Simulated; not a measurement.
# AgI splits light in two

AgI, hexagonal, space group P6₃mc (No. 186), with a = 4.590 Å and c = 7.520 Å. The run used r²SCAN, for independent particles, on a mesh of 9 × 9 × 5 k-points with the bands interpolated in between.

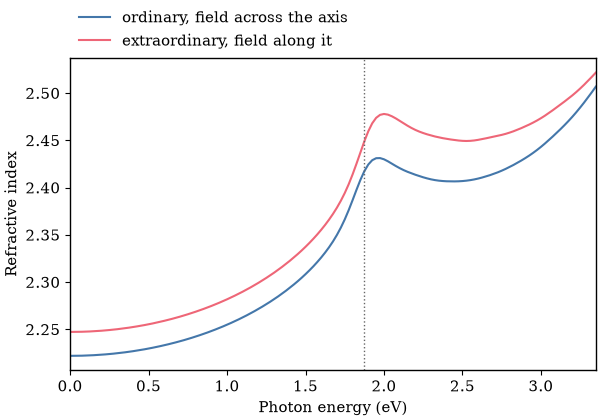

| photon energy (eV) | ordinary | extraordinary | difference |
| --- | --- | --- | --- |
| 0 | 2.222 | 2.247 | 0.025 |
| 1 | 2.255 | 2.282 | 0.027 |

In this calculation the crystal is optically positive below the gap: light polarised along the optic axis sees the higher index, and the difference far below the gap is 0.025. At 1.8 eV, just below the smallest vertical gap of 1.87 eV, it is 0.027. The dotted line marks that gap. The run leaves out local fields, which act differently on the two directions, so the difference may come out otherwise with them.

Excitons, which would raise the index near the gap, are left out. Two errors of the gap work against each other: r²SCAN as a rule makes it too small, and leaving out spin–orbit coupling, which is sizeable for I, as a rule makes it too large.

Cost of the run (SCF, optical response and bands, r2SCAN, AgI, 4 atoms, k-mesh 6×6×3, cutoff 500 eV, dense mesh 9×9×5): 1.8 min of wall time on 4 threads of Arm Neoverse V2, shared host.
